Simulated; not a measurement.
# Density of states of 1T-PtS₂ trilayer

1T-PtS₂ trilayer, a = 3.567 Å in the plane. Computed with PBE (a plane-wave cutoff of 420 eV and 12 × 12 × 1 k-points). The curves are smoothed (Gaussian, σ = 0.1 eV). Zero is the top of the valence band.

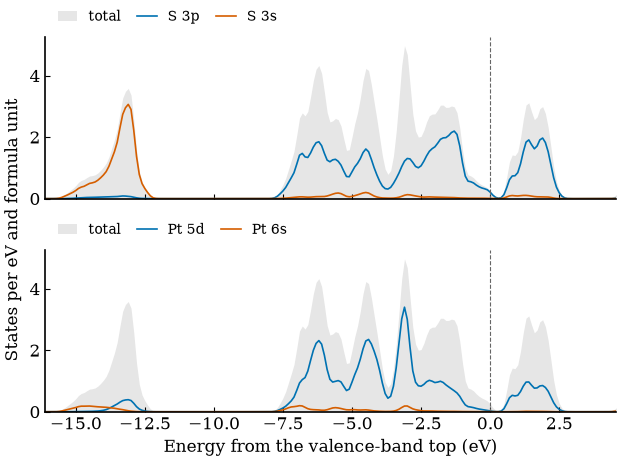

The uppermost 1 eV of the filled states is mainly S 3p (76 %) with Pt 5d (18 %). Above the gap of 0.6 eV, the first 1.5 eV of empty states are mostly S 3p (61 %) with Pt 5d (31 %). The filled states in the plot form two groups, 4.5 eV from each other: 18 electrons per formula unit between −7.8 and 0.0 eV (S 3p and Pt 5d lead) and 4 electrons per formula unit between −15.5 and −12.3 eV (S 3s leads). The highest peak of filled states in the plot, at about −3.1 eV, is mostly Pt 5d (66 %) with S 3p (27 %).

PBE as a rule gives too small a gap. Spin–orbit coupling is left out; with Pt it would split and shift some states.

Run time: 17 s on 4 threads of Arm Neoverse V1, shared host (SCF, states at listed k-points, fields at the nuclei and DOS, PBE, PtS2, 9 atoms, k-mesh 12×12×1, cutoff 420 eV).
